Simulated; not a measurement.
## SiSbH4SCl: molecular dynamics (part 1 of 2)

The run: molecular dynamics of SiSbH4SCl, SMILES Cl[SiH2][S][SbH2]. Method and program: RKS r2SCAN-d4/def2-SVP.

The geometry comes from this level: PBE0-D4/def2-TZVP. Figures and captions count atoms from 1; the log counts them from 0 in places.

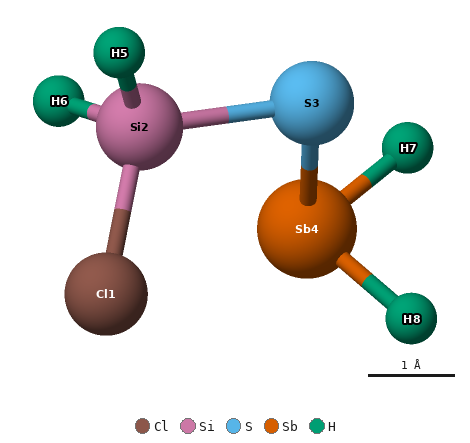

The structure as given in the input (ball-and-stick view, seen at a tilt; atoms are numbered from 1 in the order of the input). Sticks mark near contacts. Bond lengths as drawn: Cl–Si 2.06 Å, H–Sb 1.71 Å, H–Si 1.48 Å, S–Sb 2.44 Å and S–Si 2.11 Å.

### Input
```yaml
crystal:
  periodic: [false, false, false]
  atoms:
    - {symbol: Cl, position_ang: [-2.518886, 0.252059, -0.253992]}
    - {symbol: Si, position_ang: [-0.815922, 1.259370, 0.324595]}
    - {symbol: S, position_ang: [0.650329, -0.041737, 1.102965]}
    - {symbol: Sb, position_ang: [1.041495, -1.306039, -0.950999]}
    - {symbol: H, position_ang: [-1.182843, 2.200043, 1.405486]}
    - {symbol: H, position_ang: [-0.340157, 1.969698, -0.884531]}
    - {symbol: H, position_ang: [2.676131, -1.588290, -0.536436]}
    - {symbol: H, position_ang: [0.582055, -2.802304, -0.262987]}
basis:
  gaussian: {orbitals: def2-SVP}
hamiltonian: {xc: {name: r2SCAN}, dispersion: d4}
md: {timestep: 2 fs, n_steps: 50, ensemble: nve, temperature: 300, initial_velocities: maxwell_boltzmann, seed: 801}
```

Command:
```bash
dft run in.yaml --threads 4 --pin off --events-out ev --progress --plain --max-ram 10444MiB
```

### Log
```
Functional definition: r2SCAN
  name "r2SCAN"
  cite "Furness, Kaplan, Ning, Perdew & Sun, J. Phys. Chem. Lett. 11, 8208 (2020) doi:10.1021/acs.jpclett.0c02405"
  cite "Furness, Kaplan, Ning, Perdew & Sun, J. Phys. Chem. Lett. 11, 9248 (2020) doi:10.1021/acs.jpclett.0c03077"
  parent r2scan
  parameter k0 = 0.174
  parameter k1 = 0.065
  parameter a1 = 4.9479
  exchange = r2scan_x(k0 = k0, k1 = k1, a1 = a1)
  correlation = r2scan_c
1144 factors; their error is unknown
mean field evaluation 1: about -37830.4176 eV, gradient 1.5e1 eV
mean field evaluation 2: about -37830.0802 eV, gradient 1.8e1 eV
mean field evaluation 4: about -37831.1536 eV, gradient 9.8e-1 eV
mean field evaluation 8: about -37831.0879 eV, gradient 2.8e-2 eV
mean field -37831.08789191 eV, -1390.2668371955 hartree, gradient 5.5e-5 eV, S^2 0.000000; 0 other end points of the search recorded, 0 dependent functions left out
the calculation of the forces begins
reference -37831.08790192 eV, -1390.2668375633 hartree; 37, 37 occupied and 63, 63 virtual orbitals, 1144 factors
md step     0: t =     0.00 fs  T =   300.0 K  F+E_penalty+E_count = -37831.15303224 eV  E_kin = 0.232668 eV  conserved = -37830.92036424 eV  (27 SCF iters)
these checks for a lower state are left out or cut short: starts, cluster_reference, orbital_swaps, neighbouring_geometries, increment
1144 factors; their error is unknown
mean field evaluation 16: about -37831.0971 eV, gradient 4.5e0 eV
mean field -37831.04465737 eV, -1390.2652483553 hartree, gradient 1.3e-5 eV, S^2 0.000000; 0 other end points of the search recorded, 0 dependent functions left out
the calculation of the forces begins
reference -37831.04466738 eV, -1390.2652487230 hartree; 37, 37 occupied and 63, 63 virtual orbitals, 1144 factors
md step     1: t =     2.00 fs  T =   253.4 K  F+E_penalty+E_count = -37831.10973957 eV  E_kin = 0.196559 eV  conserved = -37830.91318011 eV  (30 SCF iters, 3 dispersion substeps)
[... from here on the SCF iterations and repeated set-up lines of each step are left out, up to the last step ...]
md step     2: t =     4.00 fs  T =   184.8 K  F+E_penalty+E_count = -37831.05145894 eV  E_kin = 0.143289 eV  conserved = -37830.90817035 eV  (29 SCF iters, 3 dispersion substeps)
md step     3: t =     6.00 fs  T =   184.3 K  F+E_penalty+E_count = -37831.05338761 eV  E_kin = 0.142898 eV  conserved = -37830.91048959 eV  (31 SCF iters, 3 dispersion substeps)
md step     4: t =     8.00 fs  T =   221.6 K  F+E_penalty+E_count = -37831.08581844 eV  E_kin = 0.171874 eV  conserved = -37830.91394491 eV  (31 SCF iters, 3 dispersion substeps)
md step     5: t =    10.00 fs  T =   227.9 K  F+E_penalty+E_count = -37831.09333316 eV  E_kin = 0.176735 eV  conserved = -37830.91659836 eV  (30 SCF iters, 3 dispersion substeps)
md step     6: t =    12.00 fs  T =   179.7 K  F+E_penalty+E_count = -37831.05008531 eV  E_kin = 0.139404 eV  conserved = -37830.91068111 eV  (30 SCF iters, 3 dispersion substeps)
md step     7: t =    14.00 fs  T =   172.4 K  F+E_penalty+E_count = -37831.04201795 eV  E_kin = 0.133698 eV  conserved = -37830.90831999 eV  (31 SCF iters, 3 dispersion substeps)
md step     8: t =    16.00 fs  T =   232.3 K  F+E_penalty+E_count = -37831.09648537 eV  E_kin = 0.180129 eV  conserved = -37830.91635657 eV  (30 SCF iters, 3 dispersion substeps)
md step     9: t =    18.00 fs  T =   250.7 K  F+E_penalty+E_count = -37831.11018901 eV  E_kin = 0.194415 eV  conserved = -37830.91577403 eV  (30 SCF iters, 3 dispersion substeps)
md step    10: t =    20.00 fs  T =   208.7 K  F+E_penalty+E_count = -37831.07445055 eV  E_kin = 0.161840 eV  conserved = -37830.91261084 eV  (30 SCF iters, 3 dispersion substeps)
md step    11: t =    22.00 fs  T =   164.7 K  F+E_penalty+E_count = -37831.03672347 eV  E_kin = 0.127727 eV  conserved = -37830.90899652 eV  (30 SCF iters, 3 dispersion substeps)
md step    12: t =    24.00 fs  T =   179.2 K  F+E_penalty+E_count = -37831.04867473 eV  E_kin = 0.139012 eV  conserved = -37830.90966294 eV  (31 SCF iters, 3 dispersion substeps)
md step    13: t =    26.00 fs  T =   232.2 K  F+E_penalty+E_count = -37831.09657325 eV  E_kin = 0.180089 eV  conserved = -37830.91648375 eV  (30 SCF iters, 3 dispersion substeps)
md step    14: t =    28.00 fs  T =   217.0 K  F+E_penalty+E_count = -37831.08627199 eV  E_kin = 0.168306 eV  conserved = -37830.91796598 eV  (30 SCF iters, 3 dispersion substeps)
md step    15: t =    30.00 fs  T =   139.7 K  F+E_penalty+E_count = -37831.01470084 eV  E_kin = 0.108345 eV  conserved = -37830.90635590 eV  (30 SCF iters, 3 dispersion substeps)
md step    16: t =    32.00 fs  T =   157.0 K  F+E_penalty+E_count = -37831.03186513 eV  E_kin = 0.121794 eV  conserved = -37830.91007089 eV  (31 SCF iters, 3 dispersion substeps)
md step    17: t =    34.00 fs  T =   223.3 K  F+E_penalty+E_count = -37831.09281078 eV  E_kin = 0.173216 eV  conserved = -37830.91959454 eV  (28 SCF iters, 3 dispersion substeps)
md step    18: t =    36.00 fs  T =   190.1 K  F+E_penalty+E_count = -37831.06233370 eV  E_kin = 0.147440 eV  conserved = -37830.91489406 eV  (30 SCF iters, 3 dispersion substeps)
md step    19: t =    38.00 fs  T =   110.3 K  F+E_penalty+E_count = -37830.99333683 eV  E_kin = 0.085520 eV  conserved = -37830.90781683 eV  (31 SCF iters, 3 dispersion substeps)
md step    20: t =    40.00 fs  T =   103.8 K  F+E_penalty+E_count = -37830.98865199 eV  E_kin = 0.080493 eV  conserved = -37830.90815861 eV  (31 SCF iters, 3 dispersion substeps)
md step    21: t =    42.00 fs  T =   165.0 K  F+E_penalty+E_count = -37831.04329452 eV  E_kin = 0.127957 eV  conserved = -37830.91533734 eV  (30 SCF iters, 3 dispersion substeps)
md step    22: t =    44.00 fs  T =   175.2 K  F+E_penalty+E_count = -37831.05452868 eV  E_kin = 0.135850 eV  conserved = -37830.91867916 eV  (30 SCF iters, 3 dispersion substeps)
md step    23: t =    46.00 fs  T =   104.3 K  F+E_penalty+E_count = -37830.98960329 eV  E_kin = 0.080901 eV  conserved = -37830.90870210 eV  (31 SCF iters, 3 dispersion substeps)
md step    24: t =    48.00 fs  T =   103.2 K  F+E_penalty+E_count = -37830.98732442 eV  E_kin = 0.080019 eV  conserved = -37830.90730589 eV  (31 SCF iters, 3 dispersion substeps)
md step    25: t =    50.00 fs  T =   187.9 K  F+E_penalty+E_count = -37831.06388682 eV  E_kin = 0.145760 eV  conserved = -37830.91812720 eV  (31 SCF iters, 3 dispersion substeps)
md step    26: t =    52.00 fs  T =   206.1 K  F+E_penalty+E_count = -37831.07571677 eV  E_kin = 0.159853 eV  conserved = -37830.91586387 eV  (30 SCF iters, 3 dispersion substeps)
md step    27: t =    54.00 fs  T =   163.5 K  F+E_penalty+E_count = -37831.03681806 eV  E_kin = 0.126831 eV  conserved = -37830.90998704 eV  (30 SCF iters, 3 dispersion substeps)
md step    28: t =    56.00 fs  T =   153.7 K  F+E_penalty+E_count = -37831.02902088 eV  E_kin = 0.119241 eV  conserved = -37830.90978034 eV  (31 SCF iters, 3 dispersion substeps)
md step    29: t =    58.00 fs  T =   190.2 K  F+E_penalty+E_count = -37831.05993083 eV  E_kin = 0.147495 eV  conserved = -37830.91243609 eV  (31 SCF iters, 3 dispersion substeps)
md step    30: t =    60.00 fs  T =   226.0 K  F+E_penalty+E_count = -37831.09075948 eV  E_kin = 0.175294 eV  conserved = -37830.91546542 eV  (29 SCF iters, 3 dispersion substeps)
md step    31: t =    62.00 fs  T =   206.2 K  F+E_penalty+E_count = -37831.07649481 eV  E_kin = 0.159906 eV  conserved = -37830.91658857 eV  (30 SCF iters, 3 dispersion substeps)
md step    32: t =    64.00 fs  T =   144.2 K  F+E_penalty+E_count = -37831.01995017 eV  E_kin = 0.111840 eV  conserved = -37830.90810977 eV  (29 SCF iters, 3 dispersion substeps)
md step    33: t =    66.00 fs  T =   150.4 K  F+E_penalty+E_count = -37831.02763384 eV  E_kin = 0.116666 eV  conserved = -37830.91096744 eV  (30 SCF iters, 3 dispersion substeps)
md step    34: t =    68.00 fs  T =   194.7 K  F+E_penalty+E_count = -37831.06759127 eV  E_kin = 0.150984 eV  conserved = -37830.91660694 eV  (29 SCF iters, 3 dispersion substeps)
md step    35: t =    70.00 fs  T =   181.3 K  F+E_penalty+E_count = -37831.05497971 eV  E_kin = 0.140627 eV  conserved = -37830.91435288 eV  (30 SCF iters, 3 dispersion substeps)
md step    36: t =    72.00 fs  T =   129.6 K  F+E_penalty+E_count = -37831.01105553 eV  E_kin = 0.100497 eV  conserved = -37830.91055872 eV  (27 SCF iters, 3 dispersion substeps)
md step    37: t =    74.00 fs  T =   113.5 K  F+E_penalty+E_count = -37830.99569531 eV  E_kin = 0.088001 eV  conserved = -37830.90769413 eV  (31 SCF iters, 3 dispersion substeps)
md step    38: t =    76.00 fs  T =   170.1 K  F+E_penalty+E_count = -37831.04506436 eV  E_kin = 0.131901 eV  conserved = -37830.91316320 eV  (31 SCF iters, 3 dispersion substeps)
md step    39: t =    78.00 fs  T =   207.0 K  F+E_penalty+E_count = -37831.08022527 eV  E_kin = 0.160530 eV  conserved = -37830.91969478 eV  (29 SCF iters, 3 dispersion substeps)
md step    40: t =    80.00 fs  T =   141.4 K  F+E_penalty+E_count = -37831.02132390 eV  E_kin = 0.109691 eV  conserved = -37830.91163339 eV  (30 SCF iters, 3 dispersion substeps)
md step    41: t =    82.00 fs  T =   102.3 K  F+E_penalty+E_count = -37830.98453152 eV  E_kin = 0.079357 eV  conserved = -37830.90517441 eV  (30 SCF iters, 3 dispersion substeps)
md step    42: t =    84.00 fs  T =   173.4 K  F+E_penalty+E_count = -37831.05079475 eV  E_kin = 0.134472 eV  conserved = -37830.91632282 eV  (30 SCF iters, 3 dispersion substeps)
md step    43: t =    86.00 fs  T =   202.3 K  F+E_penalty+E_count = -37831.07548322 eV  E_kin = 0.156903 eV  conserved = -37830.91858051 eV  (30 SCF iters, 3 dispersion substeps)
md step    44: t =    88.00 fs  T =   135.5 K  F+E_penalty+E_count = -37831.01539918 eV  E_kin = 0.105056 eV  conserved = -37830.91034306 eV  (30 SCF iters, 3 dispersion substeps)
md step    45: t =    90.00 fs  T =    94.9 K  F+E_penalty+E_count = -37830.98117812 eV  E_kin = 0.073619 eV  conserved = -37830.90755870 eV  (31 SCF iters, 3 dispersion substeps)
md step    46: t =    92.00 fs  T =   134.0 K  F+E_penalty+E_count = -37831.01613237 eV  E_kin = 0.103898 eV  conserved = -37830.91223395 eV  (31 SCF iters, 3 dispersion substeps)
md step    47: t =    94.00 fs  T =   177.1 K  F+E_penalty+E_count = -37831.05383282 eV  E_kin = 0.137378 eV  conserved = -37830.91645494 eV  (29 SCF iters, 3 dispersion substeps)
md step    48: t =    96.00 fs  T =   150.6 K  F+E_penalty+E_count = -37831.03224902 eV  E_kin = 0.116783 eV  conserved = -37830.91546576 eV  (30 SCF iters, 3 dispersion substeps)
md step    49: t =    98.00 fs  T =    95.2 K  F+E_penalty+E_count = -37830.98087499 eV  E_kin = 0.073800 eV  conserved = -37830.90707487 eV  (31 SCF iters, 3 dispersion substeps)
these checks for a lower state are left out or cut short: starts, cluster_reference, orbital_swaps, neighbouring_geometries, increment
1144 factors; their error is unknown
mean field -37830.94298226 eV, -1390.2615118640 hartree, gradient 1.2e-5 eV, S^2 0.000000; 0 other end points of the search recorded, 0 dependent functions left out
the calculation of the forces begins
reference -37830.94299242 eV, -1390.2615122374 hartree; 37, 37 occupied and 63, 63 virtual orbitals, 1144 factors
1144 factors; their error is unknown
mean field -37830.94298226 eV, -1390.2615118640 hartree, gradient 1.2e-5 eV, S^2 0.000000; 1 other end points of the search recorded, 0 dependent functions left out
the calculation of the forces begins
reference -37830.94299242 eV, -1390.2615122374 hartree; 37, 37 occupied and 63, 63 virtual orbitals, 1144 factors
md step    50: t =   100.00 fs  T =   124.7 K  F+E_penalty+E_count = -37831.00858836 eV  E_kin = 0.096680 eV  conserved = -37830.91190809 eV  (26 SCF iters, 3 dispersion substeps)
```

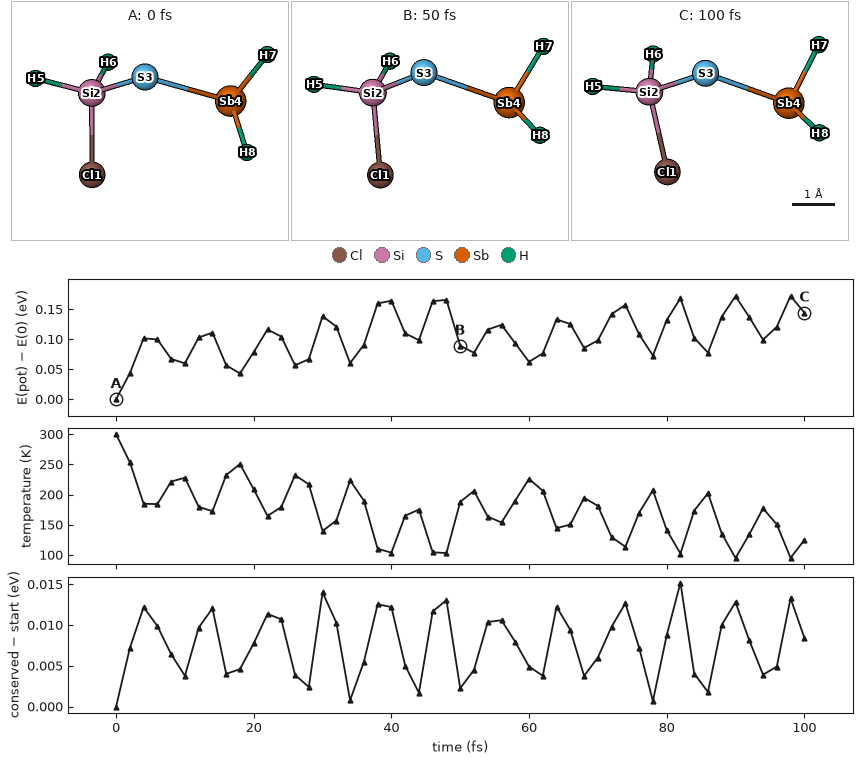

Frames of the molecular dynamics (ball-and-stick, seen at a tilt) above the curves, on which the letters mark them. The trajectory kept here has 51 frames over 100 fs. The temperature starts at 300 K, ranges from 95 to 300 K and averages 160 K over the second half. The potential energy ends 0.144 eV above its first value. The conserved quantity stays within 0.015 eV. After an unweighted best fit of the last frame on the first, the root-mean-square displacement is 0.29 Å.

```
Total energy: -37831.00859853 eV, -1390.2639232172 hartree
Atom 0 at    -2.284558     0.102351    -0.417484 Å, force    -0.078979     0.413812     0.152515 eV/Å
Atom 1 at    -0.800986     1.312804     0.442904 Å, force     0.036388    -0.168915    -0.043354 eV/Å
Atom 2 at     0.746247     0.008607     1.119579 Å, force    -0.076245     0.311237     0.435829 eV/Å
Atom 3 at     0.941808    -1.294282    -0.936628 Å, force    -1.075165    -0.109179    -0.753724 eV/Å
Atom 4 at    -1.294586     2.084536     1.611289 Å, force    -0.147530    -0.147228     0.081320 eV/Å
Atom 5 at    -0.359884     2.312865    -0.571803 Å, force    -0.034536    -0.174868    -0.126255 eV/Å
Atom 6 at     2.563581    -1.063029    -0.941556 Å, force     1.380390     0.113860    -0.058526 eV/Å
Atom 7 at     1.159819    -2.800416    -0.187321 Å, force    -0.004324    -0.238719     0.312196 eV/Å
Dipole moment:     0.147694    -0.005261    -0.231072 e Å
```

### Trajectory as extended XYZ (Å, eV, eV/Å), 25 of the 51 frames kept, from step=0 to step=50
```
8
Properties=species:S:1:pos:R:3:forces:R:3 step=0 time_fs=0.0 energy=-37831.15303 temperature=300.0
Cl   -2.5189    0.2521   -0.2540   -0.3190  -0.2131  -0.1147
Si   -0.8159    1.2594    0.3246    0.0252   0.2535   0.0128
S     0.6503   -0.0417    1.1030    0.1482   0.0502   0.4875
Sb    1.0415   -1.3060   -0.9510   -0.0125  -0.1150  -0.4994
H    -1.1828    2.2000    1.4055    0.0016   0.0862   0.1018
H    -0.3402    1.9697   -0.8845    0.0576   0.0949  -0.1006
H     2.6761   -1.5883   -0.5364    0.1103  -0.0393   0.0501
H     0.5821   -2.8023   -0.2630   -0.0114  -0.1172   0.0625
8
Properties=species:S:1:pos:R:3:forces:R:3 step=2 time_fs=4.0 energy=-37831.05146 temperature=184.8
Cl   -2.5112    0.2488   -0.2640   -0.3798  -0.3211  -0.1443
Si   -0.8107    1.2508    0.3261    0.1116  -0.1685  -0.4353
S     0.6594   -0.0354    1.1166    0.2083   0.0073   0.3261
Sb    1.0346   -1.3036   -0.9525    1.1281  -0.8367   0.2682
H    -1.2141    2.1361    1.3983   -0.0856   0.5780   0.5078
H    -0.3477    1.9306   -0.9073    0.0952   0.1782  -0.0037
H     2.7908   -1.6201   -0.5537   -1.1405   0.2619  -0.2569
H     0.6323   -2.8101   -0.1603    0.0628   0.3008  -0.2620
8
Properties=species:S:1:pos:R:3:forces:R:3 step=4 time_fs=8.0 energy=-37831.08582 temperature=221.6
Cl   -2.5051    0.2441   -0.2747   -0.3666  -0.3515  -0.1403
Si   -0.8050    1.2419    0.3258   -0.1852   0.6249   0.2616
S     0.6695   -0.0290    1.1318    0.2169   0.0008   0.1603
Sb    1.0290   -1.3022   -0.9537    0.7231  -0.7196   0.3206
H    -1.2523    2.1462    1.4519    0.2888  -0.0982  -0.4191
H    -0.3418    1.9171   -0.9287    0.0236   0.1029   0.2692
H     2.7469   -1.6146   -0.6064   -0.6625   0.2644  -0.1458
H     0.6902   -2.7775   -0.0948   -0.0382   0.1763  -0.3066
```

Time and hardware: the run behind this (8 atoms in its input) took 1.8 min of wall time on 4 threads of Arm Neoverse V2. The host was shared, so the time is rough. The program was a development build.
